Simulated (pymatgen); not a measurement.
# Powder pattern of CaO

Lime (CaO) in the cubic space group Fm3̄m; a = 4.813 Å. This is a computed pattern, not a measured one: kinematic X-ray intensities for Co Kα radiation (1.7903 Å) from 10° to 80°, with B factors of 0.3 to 0.5 Å² and neutral spherical atoms. Lines under 0.5 % of the strongest are left out. Each line is drawn as a peak 0.20° wide.

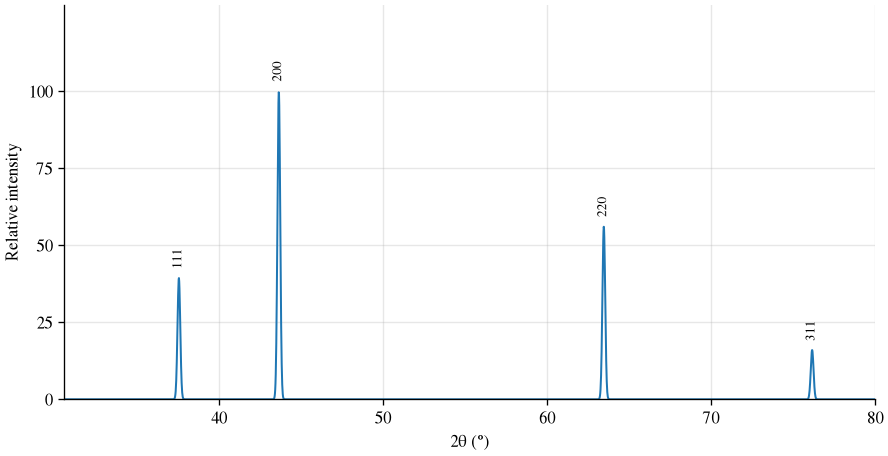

(200) dominates at 2θ = 43.67° (d = 2.406 Å). The next strongest, (220) at 63.48°, reaches 56 % of it. Three lines reach a fifth of the strongest: (111), (200) and (220). Towards low angles the pattern ends with (111) at 37.58°, from planes 2.779 Å apart.

```
2θ (°)  d (Å)  hkl  planes  relative intensity
 37.58  2.779  111       8                  39
 43.67  2.406  200       6                 100
 63.48  1.702  220      12                  56
 76.17  1.451  311      24                  16
```

Measured cost: 2.5 s on 1 thread of Arm Neoverse N1, shared host (pymatgen, X-ray powder pattern, CaO).
